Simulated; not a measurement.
**Run report: Si$_{2}$H$_{6}$O$_{3}$F$_{2}$, geometry relaxation**

Si$_{2}$H$_{6}$O$_{3}$F$_{2}$, computed with RKS PBE0-D4/def2-SVP.

The input holds or restrains some coordinates. Figures and captions count atoms from 1; the log counts them from 0 in places.

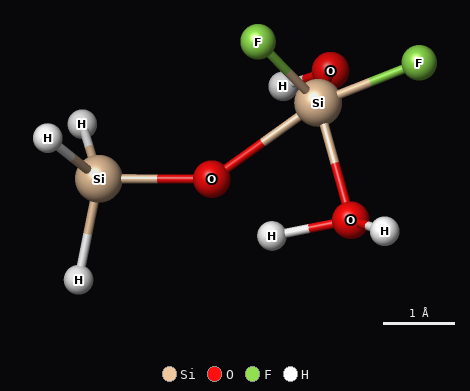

The starting structure (ball-and-stick view, seen at a tilt).

### Key numbers

| quantity | value |
| --- | --- |
| outcome | converged under the restraints of the input |
| total energy | −27401.7675 eV |
| mean-field energy | −27401.4988 eV |
| dispersion energy | −0.2686 eV |
| SCF solution under orbital rotations | stable |
| largest force (length of the vector) at the end, held atoms and coordinates included | 0.462 eV/Å |
| dipole moment | 4.29 D |
| hardware | 4 CPU threads, shared host |
| wall time | 33 s (CPU time 1.8 min) |
| peak memory | 0.39 GiB |

### Input
```yaml
crystal:
  periodic: [false, false, false]
  atoms:
    - {symbol: Si, position_ang: [0.140600, 0.517200, 1.178500]}
    - {symbol: O, position_ang: [0.060800, -0.175000, -0.555400]}
    - {symbol: Si, position_ang: [-0.700600, -1.225900, -1.524500]}
    - {symbol: F, position_ang: [0.670800, 1.154100, 2.572700]}
    - {symbol: F, position_ang: [0.107300, -0.980200, 1.760000]}
    - {symbol: O, position_ang: [-1.182100, 1.418600, 1.052100]}
    - {symbol: H, position_ang: [1.218000, 0.379700, -0.502300]}
    - {symbol: O, position_ang: [1.626500, 1.044100, 0.350200]}
    - {symbol: H, position_ang: [-2.130100, -0.898500, -1.523100]}
    - {symbol: H, position_ang: [-0.077700, -0.958000, -2.822900]}
    - {symbol: H, position_ang: [-0.465100, -2.591800, -1.065000]}
    - {symbol: H, position_ang: [-1.744400, 1.339100, 0.285700]}
    - {symbol: H, position_ang: [2.476000, 0.976500, 0.794100]}
basis:
  gaussian: {orbitals: def2-SVP}
hamiltonian: {xc: pbe0, dispersion: d4}
relax: {f_tol: 0.04, max_steps: 150, escape_saddle: false, constraints: [{distance: [0, 7]}, {distance: [1, 6]}, {distance: [0, 1]}, {distance: [6, 7]}]}
```

Run as:
```bash
dft run in.yaml --threads 4 --pin off --events-out ev --progress --plain --max-ram 41984MiB --backend cpu
```

### Output
```
Functional definition: PBE0
  name "PBE0"
  cite "Adamo & Barone, J. Chem. Phys. 110, 6158 (1999) doi:10.1063/1.478522"
  cite "Perdew, Burke & Ernzerhof, Phys. Rev. Lett. 77, 3865 (1996) doi:10.1103/PhysRevLett.77.3865"
  parent pbe
  parameter a = 0.25
  parameter kappa = 0.804
  parameter beta = 0.06672455060314922
  exchange = (1 - a)*pbe_x(kappa = kappa, mu = beta*pi^2/3) + a*exact_x
  correlation = pbe_c(beta = beta)
1363 factors; integrals over basis functions are off by at most 6.4e-4 eV
mean field evaluation 1: about -27391.7053 eV, gradient 7.7e1 eV
mean field evaluation 2: about -27384.5823 eV, gradient 1.0e2 eV
mean field evaluation 4: about -27401.2478 eV, gradient 3.6e0 eV
mean field evaluation 8: about -27401.2781 eV, gradient 2.4e-1 eV
mean field evaluation 16: about -27401.2782 eV, gradient 3.9e-5 eV
mean field -27401.27819560 eV, -1006.9784004347 hartree, gradient 3.9e-5 eV, S^2 0.000000; 0 other end points of the search recorded, 0 dependent functions left out
the calculation of the forces begins
reference -27401.27822389 eV, -1006.9784014744 hartree; 38, 38 occupied and 98, 98 virtual orbitals, 1363 factors
relax step   1: F+E_penalty+E_count = -27401.54415540 eV  Δ(F+E_penalty+E_count) = +0.000e0 eV  max|allowed force component| = 9.361e-1 eV/Å  Δτ_max = 0.0000 Å  (26 SCF iters, accepted)
  distance Si 0 - O 7 held at 1.780900 Å   reaction = -1.1758e-1 eV/Å
  distance O 1 - H 6 held at 1.284377 Å   reaction = +9.3249e-1 eV/Å
  distance Si 0 - O 1 held at 1.868667 Å   reaction = +5.6748e-1 eV/Å
  distance H 6 - O 7 held at 1.155446 Å   reaction = +6.8002e-1 eV/Å
these checks for a lower state are left out or cut short: starts, cluster_reference, orbital_swaps, neighbouring_geometries, increment
1363 factors; integrals over basis functions are off by at most 7.0e-4 eV
mean field -27401.41020859 eV, -1006.9832518229 hartree, gradient 7.9e-6 eV, S^2 0.000000; 0 other end points of the search recorded, 0 dependent functions left out
[... from here on the field's lines of each further geometry are left out, up to the last ...]
relax step   2: F+E_penalty+E_count = -27401.67486986 eV  Δ(F+E_penalty+E_count) = -1.307e-1 eV  max|allowed force component| = 6.072e-1 eV/Å  Δτ_max = 0.1072 Å  (28 SCF iters, accepted)
relax step   3: F+E_penalty+E_count = -27401.70417388 eV  Δ(F+E_penalty+E_count) = -2.930e-2 eV  max|allowed force component| = 2.076e-1 eV/Å  Δτ_max = 0.0469 Å  (28 SCF iters, accepted)
relax step   4: F+E_penalty+E_count = -27401.71238420 eV  Δ(F+E_penalty+E_count) = -8.210e-3 eV  max|allowed force component| = 3.138e-1 eV/Å  Δτ_max = 0.0638 Å  (28 SCF iters, accepted)
relax step   5: F+E_penalty+E_count = -27401.73714396 eV  Δ(F+E_penalty+E_count) = -2.476e-2 eV  max|allowed force component| = 8.986e-2 eV/Å  Δτ_max = 0.1382 Å  (28 SCF iters, accepted)
relax step   6: F+E_penalty+E_count = -27401.74316762 eV  Δ(F+E_penalty+E_count) = -6.024e-3 eV  max|allowed force component| = 2.542e-1 eV/Å  Δτ_max = 0.1623 Å  (28 SCF iters, accepted)
relax step   7: F+E_penalty+E_count = -27401.75042820 eV  Δ(F+E_penalty+E_count) = -7.261e-3 eV  max|allowed force component| = 1.834e-1 eV/Å  Δτ_max = 0.0647 Å  (28 SCF iters, accepted)
relax step   8: F+E_penalty+E_count = -27401.74988300 eV  Δ(F+E_penalty+E_count) = +5.452e-4 eV  max|allowed force component| = 1.641e-1 eV/Å  Δτ_max = 0.1283 Å  (28 SCF iters, rejected (line search))
relax step   9: F+E_penalty+E_count = -27401.75714688 eV  Δ(F+E_penalty+E_count) = -6.719e-3 eV  max|allowed force component| = 8.681e-2 eV/Å  Δτ_max = 0.0641 Å  (23 SCF iters, accepted)
relax step  10: F+E_penalty+E_count = -27401.76266615 eV  Δ(F+E_penalty+E_count) = -5.519e-3 eV  max|allowed force component| = 5.085e-2 eV/Å  Δτ_max = 0.0974 Å  (24 SCF iters, accepted)
relax step  11: F+E_penalty+E_count = -27401.76472473 eV  Δ(F+E_penalty+E_count) = -2.059e-3 eV  max|allowed force component| = 1.475e-1 eV/Å  Δτ_max = 0.1463 Å  (23 SCF iters, accepted)
relax step  12: F+E_penalty+E_count = -27401.76652730 eV  Δ(F+E_penalty+E_count) = -1.803e-3 eV  max|allowed force component| = 5.172e-2 eV/Å  Δτ_max = 0.0510 Å  (24 SCF iters, accepted)
relax step  13: F+E_penalty+E_count = -27401.76616655 eV  Δ(F+E_penalty+E_count) = +3.608e-4 eV  max|allowed force component| = 5.675e-2 eV/Å  Δτ_max = 0.0168 Å  (24 SCF iters, rejected (line search))
the calculation of the forces begins
reference -27401.49884381 eV, -1006.9865091071 hartree; 38, 38 occupied and 98, 98 virtual orbitals, 1363 factors
relax step  14: F+E_penalty+E_count = -27401.76744544 eV  Δ(F+E_penalty+E_count) = -9.181e-4 eV  max|allowed force component| = 1.458e-2 eV/Å  Δτ_max = 0.0084 Å  (25 SCF iters, accepted)
  distance Si 0 - O 7 held at 1.780900 Å   reaction = -2.5327e-1 eV/Å
  distance O 1 - H 6 held at 1.284377 Å   reaction = +2.7470e-1 eV/Å
  distance Si 0 - O 1 held at 1.868667 Å   reaction = -3.2013e-1 eV/Å
  distance H 6 - O 7 held at 1.155446 Å   reaction = +1.4469e-1 eV/Å
1363 factors; integrals over basis functions are off by at most 7.0e-4 eV
mean field evaluation 96: about -27401.4991 eV, gradient 3.2e-2 eV
```

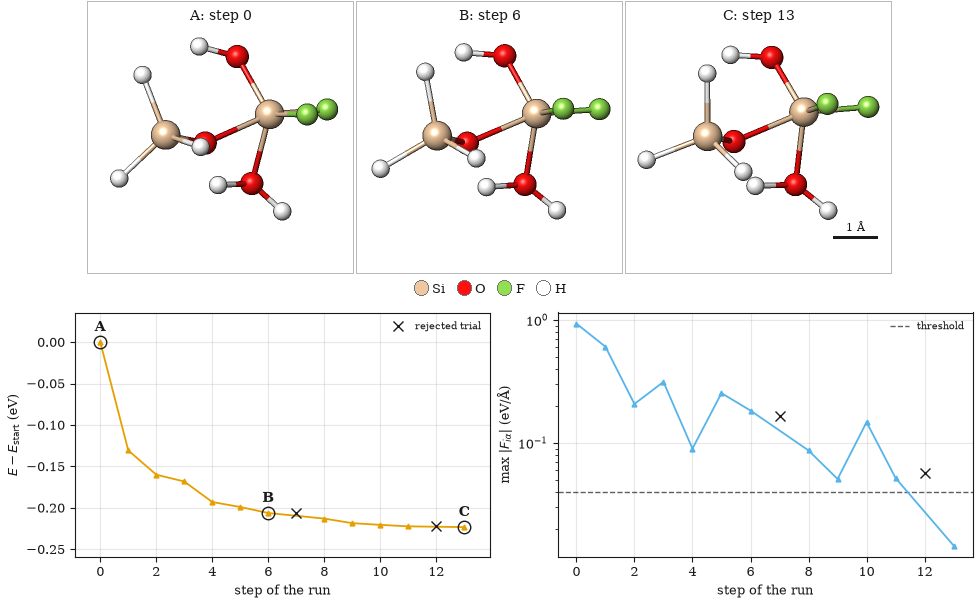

Frames of the restrained relaxation (ball-and-stick view, seen at a tilt) above the curves, on which the letters mark them (the first geometry is step 0 here and step 1 in the log).

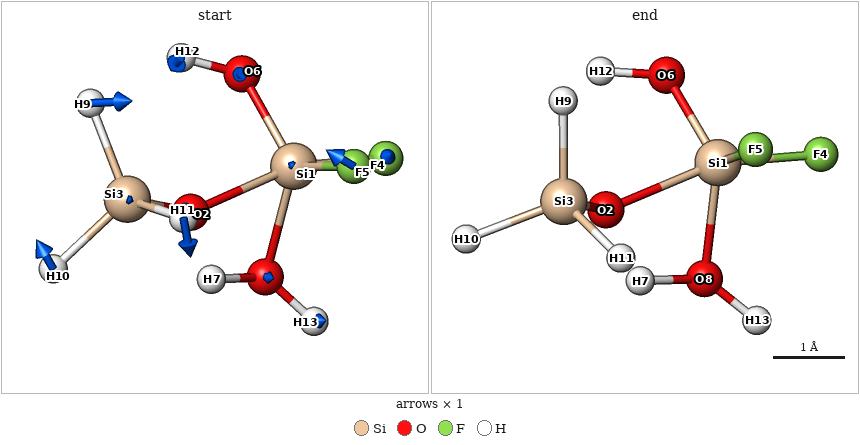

Before (left) and after (right) the restrained relaxation, at one scale (ball-and-stick view, seen at a tilt). The blue arrows give the displacements, at true length. Over 13 geometry steps the energy falls by 0.223 eV. Largest force component left free by the constraints: 0.94 eV/Å at the start, 0.015 eV/Å at the end. The line search rejected the trial steps at points 7, 12 (counted from 0) and went back. The atom that moves furthest after the best rigid fit is H9 (0.72 Å). Largest moves by element: H 0.72 Å, F 0.50 Å, O 0.33 Å, Si 0.10 Å. Among the contacts that change: O2–Si3 1.620 → 1.685 Å, Si1–O6 1.606 → 1.640 Å, Si3–H10 1.465 → 1.492 Å, Si1–F5 1.607 → 1.633 Å. Among the angles that change: Si1–O2–Si3 144.6° → 128.8°, Si1–O6–H12 120.1° → 113.1°, H7–O8–H13 127.8° → 133.1°. (Atoms are counted from 1 in the order of the input.)

```
mean field -27401.49881530 eV, -1006.9865080591 hartree, gradient 2.0e-5 eV, S^2 0.000000; 1 other end points of the search recorded, 0 dependent functions left out
the calculation of the forces begins
reference -27401.49884381 eV, -1006.9865091071 hartree; 38, 38 occupied and 98, 98 virtual orbitals, 1363 factors
Total energy: -27401.76747396 eV, -1006.9963810829 hartree
Atom 0 at     0.062382     0.549297     1.118944 Å, force    -0.222351     0.018385     0.404721 eV/Å
Atom 1 at     0.022905     0.118453    -0.698949 Å, force     0.257253     0.010194    -0.275809 eV/Å
Atom 2 at    -0.632493    -1.240973    -1.448944 Å, force     0.008878    -0.008171     0.013016 eV/Å
Atom 3 at     0.573381     0.920102     2.622901 Å, force     0.000793     0.001465     0.003475 eV/Å
Atom 4 at    -0.290464    -1.010872     1.449175 Å, force    -0.000657     0.003507     0.003563 eV/Å
Atom 5 at    -1.140512     1.657092     0.995381 Å, force     0.006940    -0.007540     0.013959 eV/Å
Atom 6 at     1.250494     0.444563    -0.508419 Å, force    -0.203988    -0.015170     0.080185 eV/Å
Atom 7 at     1.670872     0.926367     0.453976 Å, force     0.176794    -0.009017    -0.214113 eV/Å
Atom 8 at    -2.048916    -1.387139    -1.013374 Å, force     0.002759     0.005490    -0.014584 eV/Å
Atom 9 at    -0.569781    -0.998655    -2.919487 Å, force    -0.012857    -0.000300     0.005269 eV/Å
Atom 10 at     0.149726    -2.467697    -1.124505 Å, force     0.002562    -0.000542    -0.001640 eV/Å
Atom 11 at    -1.532358     1.692025     0.118558 Å, force    -0.004950     0.001317    -0.012718 eV/Å
Atom 12 at     2.484764     0.797337     0.954844 Å, force    -0.011176     0.000382    -0.005325 eV/Å
Dipole moment:     0.492706    -0.096221    -0.737605 e Å
```

### Trajectory as extended XYZ (Å, eV, eV/Å), 8 of the 14 frames kept, from step=1 to step=14
```
13
Properties=species:S:1:pos:R:3:forces:R:3 step=1 energy=-27401.54415
Si    0.1406    0.5172    1.1785    0.5748  -0.2636   0.4069
O     0.0608   -0.1750   -0.5554    1.0404   1.5360   1.0919
Si   -0.7006   -1.2259   -1.5245   -0.2388  -0.4916  -0.5673
F     0.6708    1.1541    2.5727    0.2725   0.3688   0.3918
F     0.1073   -0.9802    1.7600   -0.1448  -0.7731  -0.0006
O    -1.1821    1.4186    1.0521   -0.9361   0.6631   0.0454
H     1.2180    0.3797   -0.5023    0.0326   0.0353   0.1965
O     1.6265    1.0441    0.3502   -0.0819  -0.1474  -0.6751
H    -2.1301   -0.8985   -1.5231   -0.5600   0.0021  -0.0882
H    -0.0777   -0.9580   -2.8229   -0.0061  -0.1890  -0.6766
H    -0.4651   -2.5918   -1.0650   -0.0263  -0.6441   0.0319
H    -1.7444    1.3391    0.2857   -0.0859  -0.1009  -0.2774
H     2.4760    0.9765    0.7941    0.1596   0.0045   0.1209
13
Properties=species:S:1:pos:R:3:forces:R:3 step=3 energy=-27401.70417
Si    0.1566    0.5274    1.2042   -0.2358  -0.0310   0.3579
O     0.0871   -0.1191   -0.5476    0.3157   0.1560  -0.3424
Si   -0.6949   -1.2149   -1.5288   -0.1316  -0.1894  -0.1131
F     0.6807    1.1676    2.6113    0.0059   0.0191  -0.0101
F     0.1104   -1.0054    1.7342   -0.0441  -0.0680   0.0230
O    -1.2026    1.4211    1.0502   -0.2076   0.1551   0.1528
H     1.2608    0.3982   -0.4800   -0.1393   0.0990   0.2225
O     1.6432    1.0639    0.3834    0.2999  -0.1383  -0.3625
H    -2.1589   -0.9049   -1.5224    0.0423   0.0005   0.0296
H    -0.1625   -1.0462   -2.9152   -0.0103   0.0080   0.0550
H    -0.4830   -2.6240   -1.0854    0.0090   0.0485   0.0139
H    -1.7268    1.3249    0.2521    0.1210  -0.0993  -0.0371
H     2.4900    1.0115    0.8441   -0.0250   0.0398   0.0104
13
Properties=species:S:1:pos:R:3:forces:R:3 step=5 energy=-27401.73714
Si    0.1322    0.5192    1.1638   -0.2130   0.1012   0.3298
O     0.0810   -0.0022   -0.6300    0.2171   0.0048  -0.3499
Si   -0.6789   -1.2207   -1.4977   -0.0818   0.0288   0.0383
F     0.6745    1.0473    2.6100   -0.0297  -0.0113   0.0450
F    -0.0293   -1.0390    1.5928   -0.0081  -0.0899   0.0362
O    -1.2078    1.4623    1.0588    0.0359  -0.0247  -0.0521
H     1.2785    0.4476   -0.5142   -0.1996   0.0036   0.2203
O     1.6624    1.0282    0.4081    0.1605  -0.0035  -0.2789
H    -2.1489   -0.9910   -1.3808   -0.0138  -0.0295  -0.0083
H    -0.2553   -1.0843   -2.9192    0.0073   0.0088  -0.0254
H    -0.3410   -2.5836   -1.0041    0.0488   0.0056   0.0232
H    -1.6566    1.4028    0.2105    0.0113   0.0089   0.0258
H     2.4892    1.0135    0.9022    0.0651  -0.0027  -0.0039
13
Properties=species:S:1:pos:R:3:forces:R:3 step=7 energy=-27401.75043
Si    0.1069    0.5233    1.1404   -0.2472   0.0384   0.4199
O     0.0636    0.0650   -0.6707    0.1820  -0.1304  -0.3645
Si   -0.6607   -1.2282   -1.4753   -0.0614   0.0370   0.1130
F     0.6459    0.9708    2.6186   -0.0913  -0.0554  -0.0891
F    -0.1453   -1.0458    1.5110    0.0314   0.0761   0.0061
O    -1.1892    1.5271    1.0368   -0.0023  -0.0065  -0.1460
H     1.2774    0.4554   -0.5163   -0.2323   0.0203   0.1435
O     1.6699    0.9934    0.4279    0.2759  -0.0194  -0.1788
H    -2.1367   -1.1371   -1.2393    0.1107  -0.0198  -0.0126
H    -0.3729   -1.0537   -2.9309    0.0043  -0.0283   0.0577
H    -0.1456   -2.5481   -0.9972   -0.0015   0.1054  -0.0798
H    -1.6090    1.5243    0.1680    0.0978  -0.0099   0.1834
H     2.4957    0.9535    0.9271   -0.0661  -0.0075  -0.0528
13
Properties=species:S:1:pos:R:3:forces:R:3 step=8 energy=-27401.74988 accepted=F
Si    0.0879    0.5399    1.1251   -0.0049   0.0687   0.3963
O     0.0539    0.0796   -0.6857    0.1446   0.0325  -0.2185
Si   -0.6509   -1.2327   -1.4670    0.0568   0.0192  -0.0003
F     0.6058    0.9598    2.6146   -0.0092   0.0000   0.0327
F    -0.1878   -1.0283    1.4869   -0.0932   0.0642  -0.0178
O    -1.1333    1.6283    1.0005   -0.0672  -0.1641   0.1006
H     1.2711    0.4510   -0.5120   -0.1506  -0.0201   0.1406
O     1.6788    0.9584    0.4427    0.1067  -0.0064  -0.3102
H    -2.1096   -1.2306   -1.1641   -0.0112   0.0027   0.0260
H    -0.4402   -1.0284   -2.9280   -0.0085  -0.0139  -0.0238
H    -0.0310   -2.5188   -1.0468    0.0093  -0.0314  -0.0150
H    -1.6437    1.5449    0.1921    0.0111   0.0662  -0.1164
H     2.4988    0.8767    0.9418    0.0164  -0.0176   0.0059
13
Properties=species:S:1:pos:R:3:forces:R:3 step=10 energy=-27401.76267
Si    0.0865    0.5357    1.1298   -0.2585   0.0324   0.3852
O     0.0411    0.0904   -0.6845    0.2613   0.0088  -0.2723
Si   -0.6484   -1.2343   -1.4611   -0.0204  -0.0301   0.0219
F     0.6064    0.9432    2.6213    0.0025  -0.0013   0.0062
F    -0.2121   -1.0301    1.4803   -0.0001   0.0170  -0.0020
O    -1.1621    1.5949    1.0168    0.0295  -0.0221   0.0144
H     1.2616    0.4521   -0.5132   -0.2063  -0.0023   0.1013
O     1.6718    0.9616    0.4392    0.1822  -0.0189  -0.2178
H    -2.1050   -1.2533   -1.1345    0.0508  -0.0094  -0.0141
H    -0.4546   -1.0256   -2.9265   -0.0175  -0.0119   0.0254
H    -0.0023   -2.5158   -1.0520   -0.0091   0.0413  -0.0288
H    -1.5786    1.6020    0.1508    0.0065   0.0036  -0.0090
H     2.4958    0.8789    0.9336   -0.0209  -0.0072  -0.0103
13
Properties=species:S:1:pos:R:3:forces:R:3 step=12 energy=-27401.76653
Si    0.0630    0.5485    1.1187   -0.2601   0.0035   0.4010
O     0.0250    0.1158   -0.6988    0.2563   0.0480  -0.2676
Si   -0.6344   -1.2398   -1.4510    0.0238  -0.0330   0.0374
F     0.5695    0.9190    2.6238    0.0153   0.0077   0.0035
F    -0.2913   -1.0122    1.4494    0.0038   0.0292  -0.0036
O    -1.1394    1.6584    0.9940    0.0371  -0.0357   0.0344
H     1.2514    0.4472   -0.5094   -0.2003  -0.0311   0.0846
O     1.6719    0.9256    0.4546    0.2001  -0.0057  -0.2008
H    -2.0492   -1.3857   -1.0062    0.0140   0.0188  -0.0517
H    -0.5618   -0.9981   -2.9220   -0.0419   0.0004   0.0224
H     0.1433   -2.4687   -1.1248    0.0076  -0.0074  -0.0063
H    -1.5373    1.6897    0.1202   -0.0054   0.0010  -0.0333
H     2.4893    0.8002    0.9519   -0.0502   0.0041  -0.0202
13
Properties=species:S:1:pos:R:3:forces:R:3 step=14 energy=-27401.76745
Si    0.0624    0.5493    1.1189   -0.2224   0.0184   0.4047
O     0.0229    0.1185   -0.6989    0.2573   0.0102  -0.2758
Si   -0.6325   -1.2410   -1.4489    0.0089  -0.0082   0.0130
F     0.5734    0.9201    2.6229    0.0008   0.0015   0.0035
F    -0.2905   -1.0109    1.4492   -0.0007   0.0035   0.0036
O    -1.1405    1.6571    0.9954    0.0069  -0.0075   0.0140
H     1.2505    0.4446   -0.5084   -0.2040  -0.0152   0.0802
O     1.6709    0.9264    0.4540    0.1768  -0.0090  -0.2141
H    -2.0489   -1.3871   -1.0134    0.0028   0.0055  -0.0146
H    -0.5698   -0.9987   -2.9195   -0.0129  -0.0003   0.0053
H     0.1497   -2.4677   -1.1245    0.0026  -0.0005  -0.0016
H    -1.5324    1.6920    0.1186   -0.0050   0.0013  -0.0127
H     2.4848    0.7973    0.9548   -0.0112   0.0004  -0.0053
```

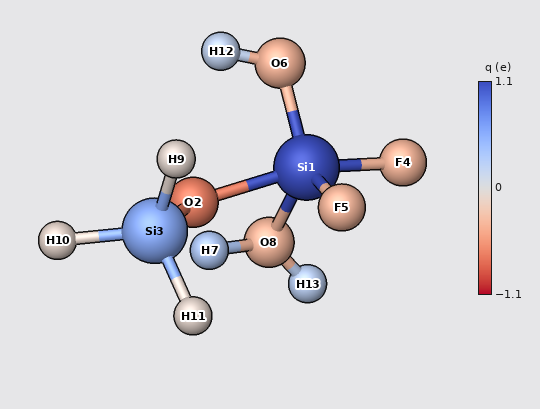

Mulliken charges, as the colour of each atom (ball-and-stick view, seen at a tilt; atoms are numbered from 1 in the order of the input; Mulliken charges depend strongly on the basis). By element: Si +0.56 to +1.08, O −0.68 to −0.36, F −0.37 to −0.35 and H −0.09 to +0.31 e.

Hardware: 4 threads of AMD EPYC 7R13. The machine was shared, and the program was a development build.
